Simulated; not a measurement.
# Predicting a coupling of EuZnGe from a short series in isotropic strain

One exchange coupling of EuZnGe was computed for several values of isotropic strain. Fit a simple law to all rows but one, and predict the row left out.

Calculated with an electronic-structure code; PBEsol with U = 6 eV on Eu f; plane-wave spin-polarised DFT, collinear, default PAW files, exchange couplings from one run's states.

### Step 1. The structure

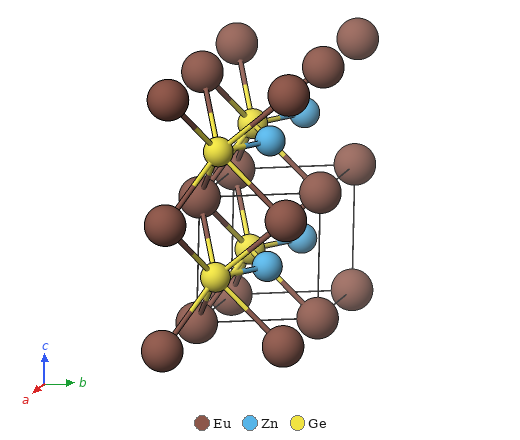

Start, viewed slightly off an axis; europium brown, zinc blue, germanium yellow. 2×1×2 cells are drawn. Bonds to atoms that aren't drawn are left out. Some periodic images of atoms are drawn too.

### Step 2. The reference run

input.yaml reads:

```yaml
crystal:
  lattice:
    - [4.2956491117, 0.0, 0.0]
    - [-2.1478245558, 3.7201412564, 0.0]
    - [0.0, 0.0, 4.463422]
  atoms:
    - { symbol: Eu, position: [0.0, 0.0, 0.0], spin: 7.0 }
    - { symbol: Zn, position: [0.33333333, 0.66666667, 0.5] }
    - { symbol: Ge, position: [0.66666667, 0.33333333, 0.5] }
magnetization:
  spin_polarized: true
kpoints:
  mp_grid: { grid: [10, 10, 10] }
  band_path:
    path:
      - [0.0, 0.0, 0.0]
      - [0.5, 0.0, 0.0]
      - [0.3333333333, 0.3333333333, 0.0]
      - [0.0, 0.0, 0.0]
      - [0.0, 0.0, 0.5]
      - [0.5, 0.0, 0.5]
      - [0.3333333333, 0.3333333333, 0.5]
    npoints: 11
hamiltonian:
  xc: pbesol
  hubbard:
    sites: [{ species: Eu, l: f, u_eff: 6.0 }]
    projectors: ortho-atomic
scf:
  occupations: { method: fermi_dirac, width: 0.1 }
  lower_state_search: "off"
output:
  write_bands: true
  eigenstates:
    nscf_kmesh: { grid: [10, 10, 10] }
    top_band: c66
    exchange_couplings: { magnetic: [{ species: Eu }] }
checkpoint:
  read: ground.run
```

On the command line:

```bash
dft run input.yaml --threads 4 --pin off --max-ram 8192MiB --backend cpu --events-out ev --progress --plain --runs-dir out
```

Numbers of over 12 decimals in the logs are rounded to 6 here.

The program printed:

```text
Engine: dft, aarch64-unknown-linux-gnu
Pseudopotentials: kind: paw
Pseudopotential: Eu, paw, valence charge 17, recommended cutoff 420 eV (normal), Eu.paw
Pseudopotential: Zn, paw, valence charge 12, recommended cutoff 420 eV (normal), Zn.paw
Pseudopotential: Ge, paw, valence charge 14, recommended cutoff 420 eV (normal), Ge.paw
Functional definition: PBEsol
  exchange = pbesol_x
[...]
k-point 0 ↑: bands = [... 18 lower, 8.2533, 8.2899, 8.2899, 8.3233, 9.6727, 9.6727, 9.8289, 10.1168, ... 4 higher]
  k-point 1 ↑: bands = [... 18 lower, 8.2593, 8.2705, 8.2705, 8.3233, 9.0108, 9.7583, 9.7583, 10.9402, ... 4 higher]
  k-point 2 ↑: bands = [... 18 lower, 8.2254, 8.2764, 8.2764, 8.3234, 8.4333, 9.9946, 9.9946, 11.2441, ... 4 higher]
  k-point 83 ↓: bands = [... 18 lower, 10.2957, 14.0003, 14.4709, 15.5928, 15.9036, 16.6113, 17.1267, 17.2726, ... 4 higher]
Occupation matrices written to <dir>
[key lines of the parts left out:]
SCF converged after 2 iterations
Magnetization: 7.1707 μB (25.0854 up, 17.9146 down)
Free energy (F): -16200.166830 eV
Fermi energy:    9.892494 eV
```

Wall time 3.9 min (4 threads of Arm Neoverse V2, shared host); peak memory 2.8 GiB; 15 min of CPU time.

The state is ferromagnetic, the couplings are taken by the formula for constrained moments, and E = −Σ J_ij e_i·e_j over ordered pairs of unit vectors. The series follows the Eu–Eu pairs at 4.46 Å that are the strongest in this run. The other runs scale the cell and the atoms with it by 1 + ε, without relaxing, and converge the same order anew.

### Step 3. The series

| strain ε (%) | J (meV) | mean-field temperature (K) | largest moment (μB) | cheapest rotation on the mesh | gap |
| --- | --- | --- | --- | --- | --- |
| -4 | 1.306 | 103 | 6.92 | not negative | none |
| -2 | 1.086 | 81.3 | 6.94 | not negative | none |
| 0 | 0.9045 | 65.6 | 6.96 | not negative | none |
| +2 | ? | ? | ? | ? | ? |
| +4 | 0.6234 | 44.5 | 6.98 | not negative | none |

The cheapest rotation is the lowest energy of a small turn of the moments; a negative one marks a state that is not the lowest by its couplings. Wanted: J at strain ε = +2 %.

### Step 4. The fit

J is a net of several terms, and no law is assured; as a first guess try a power of the distance, |J| ∝ d^(−n), a straight line of ln|J| against ln(1 + ε): ln|J| = a + b ln(1 + ε), with n = −b.

| x = ln(1 + ε) | y = ln\|J\| | x − x̄ | y − ȳ | fit |
| --- | --- | --- | --- | --- |
| -0.04082 | 0.2670 | -0.0354 | 0.323 | 0.2713 |
| -0.02020 | 0.08250 | -0.0148 | 0.138 | 0.08058 |
| 0 | -0.1004 | 0.00545 | -0.0445 | -0.1063 |
| 0.03922 | -0.4726 | 0.0447 | -0.417 | -0.4691 |

With x̄ = -0.005451 and ȳ = -0.05587, least squares gives b = Σ(x − x̄)(y − ȳ)/Σ(x − x̄)² = -9.249 and a = ȳ − b x̄ = -0.1063. At x = 0.01980 the line gives y = -0.2894, so J = 0.749 meV.

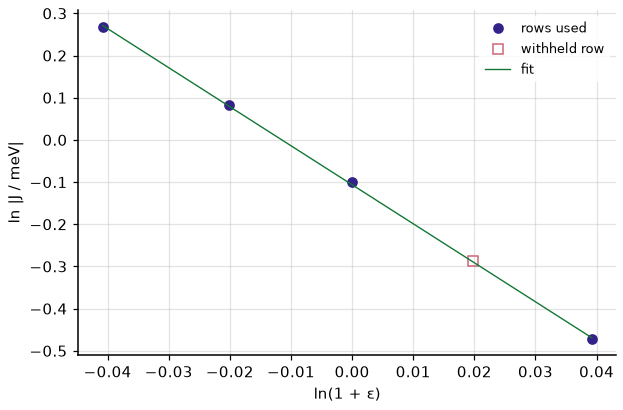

The straight-line fit, with the withheld run beside it.

### Step 5. Summary of results

```json
{
 "J predicted by the fit": "0.749 meV",
 "J of the withheld run": "0.751 meV",
 "mean-field temperature of the withheld run": "54.0 K",
 "largest moment of the withheld run": "6.97 μB",
 "its cheapest rotation and gap": "not negative, none"
}
```

The fit predicts 0.749 meV, and the withheld run gave 0.751 meV: a miss of under 1 %. The line holds the rows used within 1 % of J. The mean exponent is n = 9.2; between neighbouring rows it runs from 8.9 to 9.5.

What this leaves open: Leaving out the upper third of the empty bands moves the rigid couplings by up to 4.8 % in these runs, a measure of how firm the rows are. Computed site moments are counted inside spheres whose size follows the cell. Atoms were strained with the cell and not relaxed. Couplings of f moments are uncertain: rigid ones can be several times the constrained ones, and both can miss. Temperatures are mean-field values for classical spins, which lie above the model's own transition. Against total energies, these couplings put the other orders at 8.6 meV («antiferro q=(0,1/2,0) +−», self-consistent 10), 10 meV («antiferro q=(0,0,1/2) +−», self-consistent 12) and 11 meV («antiferro q=(0,1/2,1/2) +−», self-consistent 13) a magnetic atom above «ferro +» (free energies at a smearing of 0.1 eV; pairs out to 11.4 Å, the last 1 Å of which moves the sums by up to 0.32 meV; q in fractions of the reciprocal vectors of the smallest cell). The cell is a computed entry of a database, at its computed volume; whether it is the phase that this substance takes at low temperature was not checked, so the results belong to this structure alone. The program's own search for lower states was off in the run that this rests on. The 4f shell is half filled, so it carries no orbital moment to first order.

[Logs and program files are shortened in this print: banners, set-up blocks, solver, clock and traceback lines can be left out without a mark of their own.]

[Logs are printed without paths, hosts, clocks, repeated set-up lines and the standing remarks that a program may print on its own settings, such as how far it seeks lower states.]

[Hosts, paths, dates, database ids (printed as entryN), source tags and the programs' standing remarks are cut or masked in the printed files.]

[Where a cell is said to come from a database of computed structures, the database is the Materials Project.]
